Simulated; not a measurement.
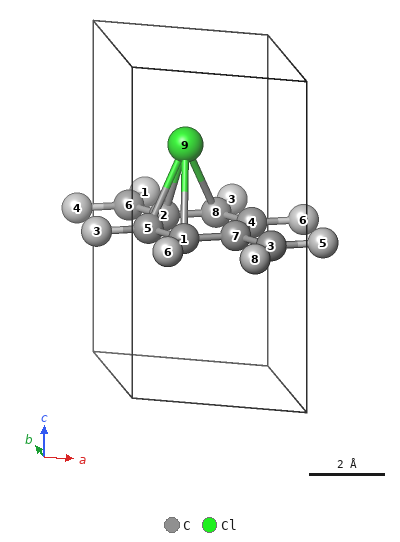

*The starting structure (ball-and-stick view of the cell of the calculation, with the vacuum cut short, seen slightly off an axis; neighbours outside the cell are drawn fainter; atoms are numbered from 1 in the order of the input). An atom can appear more than once, as a periodic image.*

**C$_{8}$Cl: geometry relaxation (part 1 of 3)**

System: C$_{8}$Cl (slab, 9 atoms in the cell).
Method: DFT PBE+D3(BJ), scalar-relativistic, plane waves, PAW, PAW set soft_1, spin-polarised.

The structure derives from an entry of the Crystallography Open Database. The input holds or restrains some coordinates. Forces given for the steps count only the free coordinates. Figures and captions count atoms from 1; the log counts them from 0 in places.

Log:
```
Warning: the atoms were moved onto the symmetric positions of the space group found under crystal.symmetry.tolerance 1.0e-5 (fractional; no operation is sought that the atoms, as they stand in a round, miss by more than twice it, and no atom is moved by as much as it), and the run uses the moved positions. Before a round's move an operation carried an atom to 3.32e-5 Å from where it should land, the largest such distance. Atom 0 (counting from 0) moved farthest, by 1.66e-5 Å; the longest move in fractions of the cell, of whichever atom, is 0.10 of the tolerance, in 1 round. To run the atoms as typed, lower crystal.symmetry.tolerance until the operations that they miss are no longer found, or set crystal.symmetry.detect: false (a key that needs symmetry detection or time reversal refuses this as the deck is read). The positions used, in the order of the run's atom list: position: [0.3333333333499999, 0.1666666667, 0.2580650343]; position: [0.33333333335000004, 0.6666666667, 0.2580650343]; position: [0.8333333333499999, 0.1666666667, 0.2580650343]; position: [0.8333333333499999, 0.6666666667, 0.2580650343]; position: [0.16666666665000002, 0.3333333333, 0.2580650343]; position: [0.16666666665000002, 0.8333333333, 0.2580650343]; position: [0.6666666666500001, 0.3333333333, 0.2580650343]; position: [0.66666666665, 0.8333333333, 0.2580650343]; position: [0.4166666667, 0.5, 0.4012916048]; The lattice was moved too: crystal.lattice keeps the space group found at crystal.symmetry.tolerance 1.0e-5 only nearly: the operation that it misses by the most changes a squared length by the fraction 4.06e-11. The run uses the lattice that is a stretch of the typed one, with no rotation, onto the one that keeps every operation to a double's rounding (on a very oblique basis the stretch itself rounds by more); the deck's lattice vector that moved farthest moved by 5.00e-11 Å. To run the lattice as typed, set crystal.symmetry.detect: false, as for the atoms. crystal.lattice made exact, in Å and degrees: [[4.9313048858, 5.000008206631319e-11, 0.0], [-2.4656524429433015, 4.270635304924999, 0.0], [0.0, 0.0, 15.5000331949]]. Pasted over the deck's crystal.lattice, beside positions in fractional coordinates, it runs the same cell (given as lengths and angles, that cell in the form's own orientation, a rigid turn of the misfit's size from the one run here, for which a checkpoint.post_process_only pass over this run's state can be refused: where this run relaxes nothing, give such a pass this deck's own crystal.lattice, as typed; behind a relaxation, as crystal.lattice, the state's own cell, identity.cell in its checkpoint.json), and a matrix so pasted ends this notice, except on a very skew basis of the lattice, where the rounding of the pasted numbers themselves can read as a misfit: the cell is then moved again, and that move is told again. The lattice as run is in this notice's lattice.as_run_ang field (Run.prep()["deck_notices"] in Python, the deck_notice line of an events file, deck_notices of dft run --dry-run=json, or deck_notices in record.json in the deck's checkpoint.write directory).
Engine: dft, x86_64-unknown-linux-gnu
Pseudopotentials: kind: paw
Pseudopotential: C, paw, valence charge 4, recommended cutoff 420 eV (normal), [file]
Pseudopotential: Cl, paw, valence charge 7, recommended cutoff 420 eV (normal), [file]
Functional definition: PBE
  parameter kappa = 0.804
  parameter beta = 0.06672455060314922
  exchange = pbe_x(kappa = kappa, mu = beta*pi^2/3)
  correlation = pbe_c(beta = beta)
Crystal: 9 atoms, lattice volume = 326.428 Å³
Basis set: ecut = 420 eV, 6429 PW (Γ), exchange–correlation on 72×72×216 points (8 copies of the dense FFT grid, shifted against one another)
Bands: 29, of which v1, the nominal top of the filled ones, is band 20 counted from 1 (19 counted from 0)
Symmetry: 2 space group operations
k-points: 13 of 36 (time reversal used)
Non-local potential: C, projectors of the file, l = 0: 2, l = 1: 2, l = 2: 1
Non-local potential: Cl, projectors of the file, l = 0: 2, l = 1: 2, l = 2: 1
PAW form: soft (Blöchl's): semilocal exchange-correlation on the pseudo side does not see the compensation charge
PAW one-centre angular grid: C, 110 points (default); XC on 64 Gauss nodes
PAW one-centre angular grid: Cl, 110 points (default); XC on 64 Gauss nodes
Initial density: superposition of atomic densities (neutral atoms: chi_scale 0, normalization atom)
Starting moments: Σ|m| = 1 μB on 1 of 9 sites
Initial wavefunctions: pseudopotential atomic-orbital guess
Functional: x = pbe(κ = 0.804, μ = 0.2195149727645171), c = pbe(β = 0.06672455060314922)
SCF iter   1: F=—  HF=-3090.350143 eV  |F-HF|=—  |Δ(HF+E_count)|=         —  Δρ=3.08e-2 (↑3.03e-2 ↓3.08e-2)  dr2=1.14e1  dr2_m=4.91e-2  M=0.981 μB ∫|m|=1.009 μB  β_m=0.30  ethr=3.10e-3  p=0.000 e·Å  D=5.85e-7 V/Å  ΔV_dip=-0.00 eV  dr2_dipole=2.28e-2  V_vac-E_F(+/−)=7.91/7.91 eV  ⟨swp⟩=9.2  Hψ=4712  notcnv=0  defer=16
efield: sawtooth ramp at fractional position 0.8097 (placed from the atoms, in the widest stretch of the axis that holds none; the zero of the levels goes with the place), width 0.0400; the density the first Hamiltonian is built on has a dipole p = 0.000 e·Å; the dipole correction subtracts the counter field D = 5.85e-7 V/Å, which shifts the + side's vacuum level by -0.00 eV against the − side's; the planar-averaged density in the ramp window peaks in size at 8.4e-7 e/Å³
preconditioner: auto → LDOS  [metal: Δε(μ)=0.073 eV  Ē_g=15.052 eV  σ=0.100 eV  W_gap=0.38  n_scr=50 (ndim 8)  ℏωp=12.8 eV  f_vac=0.651  D(μ)=2.61/eV (n_scr^D=4)]
spin=Collinear: LDOS preconditioning applied to the charge; magnetization (m = ρ↑ − ρ↓) channel mixes plain (no charge-response kernel on spin).
SCF iter   2: F=—  HF=-3087.747158 eV  |F-HF|=—  |Δ(HF+E_count)|=    2.60e0  Δρ=1.98e-2 (↑1.95e-2 ↓1.98e-2)  dr2=4.58e0  dr2_m=3.56e-2  M=0.892 μB ∫|m|=0.928 μB  β_m=0.30  ethr=3.10e-3  p=-0.135 e·Å  D=-7.48e-2 V/Å  ΔV_dip=1.16 eV  dr2_dipole=2.10e-2  V_vac-E_F(+/−)=7.73/6.57 eV  ⟨swp⟩=2.3  Hψ=1609  notcnv=0  defer=99  κ⁻¹=1.0e0(r=1)
SCF iter   3: F=—  HF=-3086.143087 eV  |F-HF|=—  |Δ(HF+E_count)|=    1.60e0  Δρ=5.00e-3 (↑5.00e-3 ↓3.55e-3)  dr2=1.89e-1  dr2_m=2.47e-2  M=0.889 μB ∫|m|=0.909 μB  β_m=0.30  ethr=3.10e-3  p=-0.342 e·Å  D=-1.89e-1 V/Å  ΔV_dip=2.94 eV  dr2_dipole=3.80e-2  V_vac-E_F(+/−)=7.40/4.46 eV  ⟨swp⟩=3.3  Hψ=1723  notcnv=0  defer=124  κ⁻¹=5.6e-3(r=2)
SCF iter   4: F=—  HF=-3086.154510 eV  |F-HF|=—  |Δ(HF+E_count)|=   1.14e-2  Δρ=3.80e-3 (↑3.80e-3 ↓2.62e-3)  dr2=9.64e-2  dr2_m=1.63e-2  M=0.889 μB ∫|m|=0.910 μB  β_m=0.30  ethr=4.84e-4  p=-0.332 e·Å  D=-1.84e-1 V/Å  ΔV_dip=2.85 eV  dr2_dipole=2.23e-2  V_vac-E_F(+/−)=7.35/4.50 eV  ⟨swp⟩=1.9  Hψ=1019  notcnv=0  defer=123  κ⁻¹=3.0e-3(r=3)
SCF iter   5: F=—  HF=-3086.168910 eV  |F-HF|=—  |Δ(HF+E_count)|=   1.44e-2  Δρ=2.29e-3 (↑2.29e-3 ↓1.87e-3)  dr2=1.66e-2  dr2_m=1.16e-2  M=0.887 μB ∫|m|=0.907 μB  β_m=0.30  ethr=2.47e-4  p=-0.289 e·Å  D=-1.60e-1 V/Å  ΔV_dip=2.48 eV  dr2_dipole=2.32e-3  V_vac-E_F(+/−)=7.27/4.79 eV  ⟨swp⟩=2.4  Hψ=1065  notcnv=0  defer=123  κ⁻¹=2.2e-4(r=4)
SCF iter   6: F=—  HF=-3086.174000 eV  |F-HF|=—  |Δ(HF+E_count)|=   5.09e-3  Δρ=1.71e-3 (↑1.71e-3 ↓1.50e-3)  dr2=2.81e-3  dr2_m=7.44e-3  M=0.884 μB ∫|m|=0.904 μB  β_m=0.30  ethr=4.26e-5  p=-0.285 e·Å  D=-1.58e-1 V/Å  ΔV_dip=2.45 eV  dr2_dipole=5.77e-4  V_vac-E_F(+/−)=7.23/4.78 eV  ⟨swp⟩=2.8  Hψ=1119  notcnv=0  defer=123  κ⁻¹=1.5e-4(r=5)
SCF iter   7: F=—  HF=-3086.177445 eV  |F-HF|=—  |Δ(HF+E_count)|=   3.44e-3  Δρ=1.28e-3 (↑1.28e-3 ↓1.25e-3)  dr2=4.90e-4  dr2_m=4.62e-3  M=0.882 μB ∫|m|=0.903 μB  β_m=0.30  ethr=7.21e-6  p=-0.278 e·Å  D=-1.54e-1 V/Å  ΔV_dip=2.39 eV  dr2_dipole=4.50e-5  V_vac-E_F(+/−)=7.21/4.82 eV  ⟨swp⟩=2.5  Hψ=1258  notcnv=0  defer=124  κ⁻¹=1.7e-5(r=6)
SCF iter   8: F=—  HF=-3086.179911 eV  |F-HF|=—  |Δ(HF+E_count)|=   2.47e-3  Δρ=9.60e-4 (↑9.60e-4 ↓9.56e-4)  dr2=4.48e-5  dr2_m=2.74e-3  M=0.881 μB ∫|m|=0.904 μB  β_m=1.20  ethr=1.26e-6  p=-0.277 e·Å  D=-1.54e-1 V/Å  ΔV_dip=2.38 eV  dr2_dipole=9.89e-6  V_vac-E_F(+/−)=7.20/4.82 eV  ⟨swp⟩=2.0  Hψ=1164  notcnv=0  defer=124
Mixer restart at iter 8: flushing history
spin-set hold released at iteration 8 (site moments contracting): the magnetisation degrees of freedom join the quasi-Newton model from the next iteration; the mixer history was flushed
SCF iter   9: F=—  HF=-3086.183292 eV  |F-HF|=—  |Δ(HF+E_count)|=   3.38e-3  Δρ=3.04e-4 (↑7.33e-5 ↓3.04e-4)  dr2=2.72e-4  dr2_m=7.86e-5  M=0.879 μB ∫|m|=0.906 μB  β_m=0.32  ethr=4.01e-8  p=-0.277 e·Å  D=-1.53e-1 V/Å  ΔV_dip=2.38 eV  dr2_dipole=1.26e-5  V_vac-E_F(+/−)=7.21/4.83 eV  ⟨swp⟩=29.7  Hψ=11017  notcnv=0
density mixer auto → msr1: a metal under ldos (density of states about μ 0.78 of a free-electron gas's, 50 screened modes)
SCF iter  10: F=—  HF=-3086.183286 eV  |F-HF|=—  |Δ(HF+E_count)|=   5.38e-6  Δρ=2.08e-4 (↑6.40e-5 ↓2.08e-4)  dr2=9.78e-5  dr2_m=4.64e-5  M=0.880 μB ∫|m|=0.907 μB  β_m=0.62  ethr=1.15e-7  p=-0.277 e·Å  D=-1.54e-1 V/Å  ΔV_dip=2.38 eV  dr2_dipole=4.28e-6  V_vac-E_F(+/−)=7.21/4.83 eV  ⟨swp⟩=2.0  Hψ=1133  notcnv=0
SCF iter  11: F=—  HF=-3086.183330 eV  |F-HF|=—  |Δ(HF+E_count)|=   4.40e-5  Δρ=5.48e-5 (↑3.12e-5 ↓5.48e-5)  dr2=4.61e-6  dr2_m=5.16e-6  M=0.881 μB ∫|m|=0.909 μB  β_m=0.70  ethr=4.01e-8  p=-0.277 e·Å  D=-1.54e-1 V/Å  ΔV_dip=2.38 eV  dr2_dipole=2.56e-7  V_vac-E_F(+/−)=7.21/4.82 eV  ⟨swp⟩=16.8  Hψ=7751  notcnv=0
SCF iter  12: F=—  HF=-3086.183338 eV  |F-HF|=—  |Δ(HF+E_count)|=   7.41e-6  Δρ=2.93e-5 (↑1.37e-5 ↓2.93e-5)  dr2=3.44e-6  dr2_m=1.26e-6  M=0.881 μB ∫|m|=0.909 μB  β_m=0.85  ethr=1.18e-8  p=-0.277 e·Å  D=-1.54e-1 V/Å  ΔV_dip=2.38 eV  dr2_dipole=5.83e-7  V_vac-E_F(+/−)=7.20/4.82 eV  ⟨swp⟩=16.7  Hψ=7069  notcnv=0
SCF iter  13: F=-3086.183338 eV  HF=-3086.183339 eV  |F-HF|=7.86e-7  |Δ(HF+E_count)|=   1.42e-6  Δρ=7.31e-6 (↑6.89e-6 ↓7.31e-6)  dr2=1.19e-6  dr2_m=2.71e-8  M=0.881 μB ∫|m|=0.910 μB  ethr=8.81e-9  p=-0.277 e·Å  D=-1.54e-1 V/Å  ΔV_dip=2.38 eV  dr2_dipole=1.38e-7  V_vac-E_F(+/−)=7.20/4.82 eV  ⟨swp⟩=14.9  Hψ=6588  notcnv=0
SCF 1 converged in 13 iterations: F = -3086.183338 eV  dr2 = 1.19e-6
  greatest PAW one-centre occupation: 0.921 electrons in one spin orbital (limit 2), on the Cl atom at site 8 (counted from 0), in its partial waves of l = 0
relax step   1: F+E_penalty+E_count = -3086.18333838 eV  Δ(F+E_penalty+E_count) = +0.000e0 eV  max|allowed force component| = 2.720e0 eV/Å  Δτ_max = 0.0000 Å  (13 SCF iters, dr2 threshold 1.56e-5 eV, accepted)
Initial density: handed on by an earlier stage of this run
Starting moments: Σ|m| = 1 μB on 1 of 9 sites; this step starts from the density that it was given
Initial wavefunctions: those handed on with the density
iter 1 solved again at ethr=1.95e-4 eV; its pass at ethr=3.10e-3 eV (dr2=7.60e-2 eV) is discarded
```

The PBE+D3(BJ) relaxation behind this (9 atoms in its input) needed 8.4 min of wall time on one thread of AMD EPYC 7571, with a peak memory of 0.63 GiB. The host was shared, so the time is rough. The program was a development build.
